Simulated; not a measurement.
# Rb3ClO: biaxial against axial strain

This session takes Rb3ClO and sets out to map the energy over biaxial and axial strain.

Computed with an electronic-structure code (DFT PBEsol, scalar-relativistic, plane waves, PAW, unless a step's input says otherwise).

**1. The system as given**

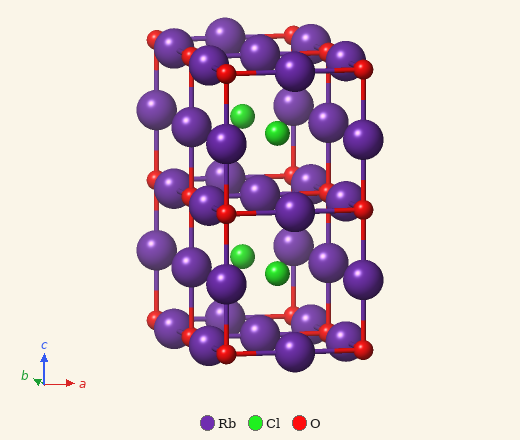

Start, viewed slightly off an axis; rubidium purple, chlorine green, oxygen red. 1×2×2 cells are drawn. Atoms on the faces are drawn again on the opposite ones.

Structure file:

```
Rb Cl O
1.0
     5.53368    0.00000    0.00000
     0.00000    5.53368    0.00000
     0.00000    0.00000    5.53368
Rb Cl O
3 1 1
Direct
  0.00000 0.00000 0.50000
  0.00000 0.50000 0.00000
  0.50000 0.00000 0.00000
  0.50000 0.50000 0.50000
  0.00000 0.00000 0.00000
```

Source of the structure: the Materials Project (structure only).

**2. Probe: one point at the start**

The input, input.yaml:

```yaml
crystal:
  lattice:
    - [5.533679, 0.0, 0.0]
    - [0.0, 5.533679, 0.0]
    - [0.0, 0.0, 5.533679]
  atoms:
    - { symbol: Rb, position: [0.0, 0.0, 0.5] }
    - { symbol: Rb, position: [0.0, 0.5, 0.0] }
    - { symbol: Rb, position: [0.5, 0.0, 0.0] }
    - { symbol: Cl, position: [0.5, 0.5, 0.5] }
    - { symbol: O, position: [0.0, 0.0, 0.0] }
basis:
  ecutwfc: 420
kpoints:
  mp_grid: { grid: [4, 4, 4] }
hamiltonian:
  xc: pbesol
scf:
  occupations: { method: gaussian, width: 0.1 }
output:
  forces: true
  stress: true
  eigenvalues: true
```

Standard output, cut to the lines that bear on the results:

```text
[...]
SCF converged after 7 iterations
Free energy (F): -11276.606909 eV
[...]
E sigma→0 (E₀):  -11276.606903 eV
Entropy (-TS):   -0.000014 eV (-0.003 meV/atom)
Fermi energy:    4.757454 eV
[...]
--- Forces (eV/Å), atoms counted from 1 ---
  atom   1  Rb    -0.00000000     0.00000000    -0.00000000
  atom   2  Rb    -0.00000000     0.00000000    -0.00000000
  atom   3  Rb    -0.00000000     0.00000000    -0.00000000
  atom   4  Cl     0.00000000    -0.00000000    -0.00000000
  atom   5  O     -0.00000000     0.00000000    -0.00000000
[...]
--- Stress (GPa, compression-positive) ---
       -1.164982       0.000000       0.000000
        0.000000      -1.164982       0.000000
        0.000000       0.000000      -1.164982
  P = ⅓ Tr σ = -1.1650 GPa (-11.650 kbar)
--- Band table (eV; the first three rows and the last of 10) ---
  k-point 0: bands = ["-22.7264", "-22.6152", "-22.6152", "-10.8737", "-10.1018", "-7.1747", "-7.1747", "-7.1747", "-6.8714", "-6.8714", "-6.8714", "-6.4152", "-6.4152", "-6.4152", "0.7772", "0.7772", "0.7772", "4.5097", "4.5097", "4.5097", "4.9793", "6.8960", "6.8960", "8.1211", "8.1211"]
[...]
```

Wall time 5.2 s (1 thread of an Arm CPU, shared host); peak memory 0.37 GiB.

No relaxation comes first: the listed cell is the starting point.

**3. The undisturbed cell**

input.yaml: that of step 2 with these lines changed.

```diff
@@ -14,3 +14,3 @@
 kpoints:
-  mp_grid: { grid: [4, 4, 4] }
+  mp_grid: { grid: [6, 6, 6] }
 hamiltonian:
@@ -18,3 +18,3 @@
 scf:
-  occupations: { method: gaussian, width: 0.1 }
+  occupations: { method: gaussian, width: 0.05 }
 output:
```

Standard output, cut to the lines that bear on the results:

```text
Warning: RAYON_NUM_THREADS=1 ignored (pool sized by the plan → 1); use --threads N
[...]
Pseudopotentials: kind: paw
Pseudopotential: Rb, paw, valence charge 9, recommended cutoff 420 eV (normal), Rb.paw
Pseudopotential: Cl, paw, valence charge 7, recommended cutoff 420 eV (normal), Cl.paw
Pseudopotential: O, paw, valence charge 6, recommended cutoff 420 eV (normal), O.paw
Functional definition: PBEsol
[...]
Crystal: 5 atoms, lattice volume = 169.450 Å³
Basis set: ecut = 420 eV, 3287 PW (Γ), exchange–correlation on 80×80×80 points (8 copies of the dense FFT grid, shifted against one another)
Bands: 25, of which v1, the nominal top of the filled ones, is band 20 counted from 1 (19 counted from 0)
Symmetry: 48 space group operations
Space group: Pm-3m (ITA 221), of the structure as read, at distance tolerance 5.5e-5 Å
k-points: 20 of 216
[...]
SCF iter   1: F=—  HF=-11276.621495 eV  |F-HF|=—  |Δ(HF+E_count)|=         —  Δρ=6.03e-3  dr2=6.69e-2  ethr=1.77e-3  ⟨swp⟩=8.7  Hψ=2711  notcnv=0
[...]
SCF iter   7: F=-11276.608771 eV  HF=-11276.608771 eV  |F-HF|=8.98e-8  |Δ(HF+E_count)|=   2.87e-6  Δρ=4.20e-6  dr2=4.12e-8  ethr=2.50e-10  ⟨swp⟩=8.6  Hψ=2853  notcnv=0
[...]
SCF converged after 7 iterations
Free energy (F): -11276.608771 eV
[...]
E sigma→0 (E₀):  -11276.608771 eV
Fermi energy:    4.743500 eV
[...]
--- Forces (eV/Å), atoms counted from 1 ---
  atom   1  Rb    -0.00000000     0.00000000     0.00000000
  atom   2  Rb    -0.00000000     0.00000000     0.00000000
  atom   3  Rb    -0.00000000     0.00000000     0.00000000
  atom   4  Cl     0.00000000     0.00000000     0.00000000
  atom   5  O     -0.00000000     0.00000000     0.00000000
[...]
--- Stress (GPa, compression-positive) ---
       -1.166793       0.000000       0.000000
        0.000000      -1.166793       0.000000
        0.000000       0.000000      -1.166793
  P = ⅓ Tr σ = -1.1668 GPa (-11.668 kbar)
--- Band table (eV; the first three rows and the last of 20) ---
[... band rows left out ...]
[...]
```

Wall time 9.9 s (1 thread of an Arm CPU, shared host); peak memory 0.39 GiB.

The reference gives a free energy of -11276.6088 eV, pressure -1.17 GPa, largest force 0.000 eV/Å and gap on the mesh 0.48 eV.

**4. The scan: biaxial against axial strain**

The cell is strained by p along both x and y and by q along z, with fractional coordinates fixed.

**5. p = -0.050, q = -0.050**

input.yaml: that of step 3 with these lines changed.

```diff
@@ -2,5 +2,5 @@
   lattice:
-    - [5.533679, 0.0, 0.0]
-    - [0.0, 5.533679, 0.0]
-    - [0.0, 0.0, 5.533679]
+    - [5.25699505, 0.0, 0.0]
+    - [0.0, 5.25699505, 0.0]
+    - [0.0, 0.0, 5.25699505]
   atoms:
```

Standard output, cut to the lines that bear on the results:

```text
Warning: RAYON_NUM_THREADS=1 ignored (pool sized by the plan → 1); use --threads N
[...]
[... 5 set-up lines as earlier in the session ...]
[...]
Crystal: 5 atoms, lattice volume = 145.282 Å³
Basis set: ecut = 420 eV, 2897 PW (Γ), exchange–correlation on 72×72×72 points (8 copies of the dense FFT grid, shifted against one another)
Bands: 25, of which v1, the nominal top of the filled ones, is band 20 counted from 1 (19 counted from 0)
[... 1 set-up line as earlier in the session ...]
Space group: Pm-3m (ITA 221), of the structure as read, at distance tolerance 5.3e-5 Å
k-points: 20 of 216
[...]
SCF iter   1: F=—  HF=-11276.599339 eV  |F-HF|=—  |Δ(HF+E_count)|=         —  Δρ=6.02e-3  dr2=5.88e-2  ethr=1.77e-3  ⟨swp⟩=9.6  Hψ=2733  notcnv=0
[...]
SCF iter   7: F=-11276.590683 eV  HF=-11276.590683 eV  |F-HF|=2.62e-8  |Δ(HF+E_count)|=   1.26e-6  Δρ=2.84e-6  dr2=1.64e-8  ethr=2.50e-10  ⟨swp⟩=9.9  Hψ=2567  notcnv=0
[...]
SCF converged after 7 iterations
Free energy (F): -11276.590683 eV
[...]
E sigma→0 (E₀):  -11276.590683 eV
Fermi energy:    6.142516 eV
[...]
--- Forces (eV/Å), atoms counted from 1 ---
  atom   1  Rb    -0.00000000     0.00000000    -0.00000000
  atom   2  Rb    -0.00000000    -0.00000000    -0.00000000
  atom   3  Rb    -0.00000000     0.00000000    -0.00000000
  atom   4  Cl     0.00000000     0.00000000    -0.00000000
  atom   5  O     -0.00000000    -0.00000000    -0.00000000
[...]
--- Stress (GPa, compression-positive) ---
        1.838181       0.000000       0.000000
       -0.000000       1.838181       0.000000
        0.000000       0.000000       1.838181
  P = ⅓ Tr σ = 1.8382 GPa (18.382 kbar)
--- Band table (eV; the first three rows and the last of 20) ---
[... band rows left out ...]
[...]
```

Run time: 8.1 s. Hardware: 1 thread of an Arm CPU, shared host; peak memory 0.37 GiB.

**6. Point p = -0.050, q = 0.000**

input.yaml: that of step 5 with these lines changed.

```diff
@@ -4,3 +4,3 @@
     - [0.0, 5.25699505, 0.0]
-    - [0.0, 0.0, 5.25699505]
+    - [0.0, 0.0, 5.533679]
   atoms:
```

Standard output, cut to the lines that bear on the results:

```text
[...]
SCF converged after 7 iterations
Free energy (F): -11276.613114 eV
[...]
E sigma→0 (E₀):  -11276.613114 eV
Fermi energy:    5.698192 eV
[...]
--- Forces (eV/Å), atoms counted from 1 ---
  atom   1  Rb    -0.00000000    -0.00000000     0.00000000
  atom   2  Rb    -0.00000000    -0.00000000     0.00000000
  atom   3  Rb    -0.00000000     0.00000000     0.00000000
  atom   4  Cl     0.00000000    -0.00000000     0.00000000
  atom   5  O     -0.00000000     0.00000000     0.00000000
[...]
--- Stress (GPa, compression-positive) ---
        1.384085       0.000000       0.000000
        0.000000       1.384085       0.000000
        0.000000       0.000000      -0.661603
  P = ⅓ Tr σ = 0.7022 GPa (7.022 kbar)
--- Band table (eV; the first three rows and the last of 40) ---
  k-point 0: bands = ["-21.9137", "-21.6764", "-21.5640", "-10.3214", "-9.4099", "-6.3972", "-6.3972", "-6.3915", "-5.9954", "-5.9954", "-5.8488", "-5.5260", "-5.3789", "-5.3789", "1.3493", "1.3778", "1.3778", "5.2245", "5.5104", "5.5104", "5.8811", "7.5515", "7.6406", "8.7896", "8.7896"]
[...]
```

It took 15 s on 1 thread of an Arm CPU, shared host; peak memory 0.42 GiB.

**7. At p = -0.050, q = 0.050**

input.yaml: that of step 6 with these lines changed.

```diff
@@ -4,3 +4,3 @@
     - [0.0, 5.25699505, 0.0]
-    - [0.0, 0.0, 5.533679]
+    - [0.0, 0.0, 5.81036295]
   atoms:
```

Standard output, cut to the lines that bear on the results:

```text
[...]
SCF converged after 8 iterations
Free energy (F): -11276.545321 eV
[...]
E sigma→0 (E₀):  -11276.545320 eV
Entropy (-TS):   -0.000000 eV (-0.000 meV/atom)
Fermi energy:    5.298898 eV
[...]
--- Forces (eV/Å), atoms counted from 1 ---
  atom   1  Rb    -0.00000000     0.00000000     0.00000000
  atom   2  Rb    -0.00000000    -0.00000000     0.00000000
  atom   3  Rb    -0.00000000     0.00000000     0.00000000
  atom   4  Cl     0.00000000    -0.00000000     0.00000000
  atom   5  O     -0.00000000    -0.00000000     0.00000000
[...]
--- Stress (GPa, compression-positive) ---
        1.021286       0.000000       0.000000
        0.000000       1.021286       0.000000
        0.000000       0.000000      -2.035753
  P = ⅓ Tr σ = 0.0023 GPa (0.023 kbar)
--- Band table (eV; the first three rows and the last of 40) ---
  k-point 0: bands = ["-22.4815", "-22.0652", "-21.9362", "-10.5930", "-9.7488", "-6.8178", "-6.8178", "-6.7860", "-6.4681", "-6.4681", "-6.2127", "-6.0651", "-5.7671", "-5.7671", "1.0484", "1.0973", "1.0973", "4.6917", "5.1628", "5.1628", "5.4260", "7.1752", "7.3596", "8.4173", "8.4173"]
[...]
```

It took 16 s on 1 thread of an Arm CPU, shared host; peak memory 0.42 GiB.

**8. p = 0.000, q = -0.050**

input.yaml: that of step 7 with these lines changed.

```diff
@@ -2,5 +2,5 @@
   lattice:
-    - [5.25699505, 0.0, 0.0]
-    - [0.0, 5.25699505, 0.0]
-    - [0.0, 0.0, 5.81036295]
+    - [5.533679, 0.0, 0.0]
+    - [0.0, 5.533679, 0.0]
+    - [0.0, 0.0, 5.25699505]
   atoms:
```

Standard output, cut to the lines that bear on the results:

```text
Warning: RAYON_NUM_THREADS=1 ignored (pool sized by the plan → 1); use --threads N
[...]
[... 5 set-up lines as earlier in the session ...]
[...]
Crystal: 5 atoms, lattice volume = 160.978 Å³
Basis set: ecut = 420 eV, 3141 PW (Γ), exchange–correlation on 80×80×72 points (8 copies of the dense FFT grid, shifted against one another)
Bands: 25, of which v1, the nominal top of the filled ones, is band 20 counted from 1 (19 counted from 0)
Symmetry: 16 space group operations
Space group: P4/mmm (ITA 123), of the structure as read, at distance tolerance 5.4e-5 Å
k-points: 40 of 216
[...]
SCF iter   1: F=—  HF=-11276.628761 eV  |F-HF|=—  |Δ(HF+E_count)|=         —  Δρ=5.80e-3  dr2=5.96e-2  ethr=1.77e-3  ⟨swp⟩=8.9  Hψ=5384  notcnv=0
[...]
SCF iter   7: F=-11276.618532 eV  HF=-11276.618532 eV  |F-HF|=6.49e-8  |Δ(HF+E_count)|=   3.46e-6  Δρ=5.98e-6  dr2=8.21e-8  ethr=2.50e-10  ⟨swp⟩=8.2  Hψ=5883  notcnv=0
[...]
SCF converged after 7 iterations
Free energy (F): -11276.618532 eV
[...]
E sigma→0 (E₀):  -11276.618532 eV
Entropy (-TS):   -0.000000 eV (-0.000 meV/atom)
Fermi energy:    5.279284 eV
[...]
--- Forces (eV/Å), atoms counted from 1 ---
  atom   1  Rb    -0.00000000     0.00000000     0.00000000
  atom   2  Rb     0.00000000     0.00000000     0.00000000
  atom   3  Rb     0.00000000     0.00000000     0.00000000
  atom   4  Cl    -0.00000000    -0.00000000    -0.00000000
  atom   5  O      0.00000000     0.00000000     0.00000000
[...]
--- Stress (GPa, compression-positive) ---
       -0.946269       0.000000       0.000000
        0.000000      -0.946269       0.000000
        0.000000       0.000000       1.006374
  P = ⅓ Tr σ = -0.2954 GPa (-2.954 kbar)
--- Band table (eV; the first three rows and the last of 40) ---
[... band rows left out ...]
[...]
```

It took 16 s on 1 thread of an Arm CPU, shared host; peak memory 0.43 GiB.

**9. At p = 0.000, q = 0.050**

input.yaml: that of step 8 with these lines changed.

```diff
@@ -4,3 +4,3 @@
     - [0.0, 5.533679, 0.0]
-    - [0.0, 0.0, 5.25699505]
+    - [0.0, 0.0, 5.81036295]
   atoms:
```

Standard output, cut to the lines that bear on the results:

```text
[...]
SCF converged after 7 iterations
Free energy (F): -11276.512662 eV
[...]
E sigma→0 (E₀):  -11276.512662 eV
Fermi energy:    4.387860 eV
[...]
--- Forces (eV/Å), atoms counted from 1 ---
  atom   1  Rb    -0.00000000     0.00000000     0.00000000
  atom   2  Rb    -0.00000000    -0.00000000     0.00000000
  atom   3  Rb    -0.00000000     0.00000000     0.00000000
  atom   4  Cl     0.00000000     0.00000000     0.00000000
  atom   5  O     -0.00000000    -0.00000000     0.00000000
[...]
--- Stress (GPa, compression-positive) ---
       -1.339315       0.000000       0.000000
        0.000000      -1.339315       0.000000
        0.000000       0.000000      -2.339616
  P = ⅓ Tr σ = -1.6727 GPa (-16.727 kbar)
--- Band table (eV; the first three rows and the last of 40) ---
  k-point 0: bands = ["-23.2350", "-23.0210", "-22.9543", "-11.1078", "-10.4177", "-7.5697", "-7.5697", "-7.5316", "-7.3166", "-7.3166", "-7.2037", "-6.9508", "-6.7828", "-6.7828", "0.5152", "0.5377", "0.5377", "3.9992", "4.1873", "4.1873", "4.5835", "6.5283", "6.6419", "7.7473", "7.7473"]
[...]
```

Wall time 17 s (1 thread of an Arm CPU, shared host); peak memory 0.44 GiB.

[end of part 1 of 2]
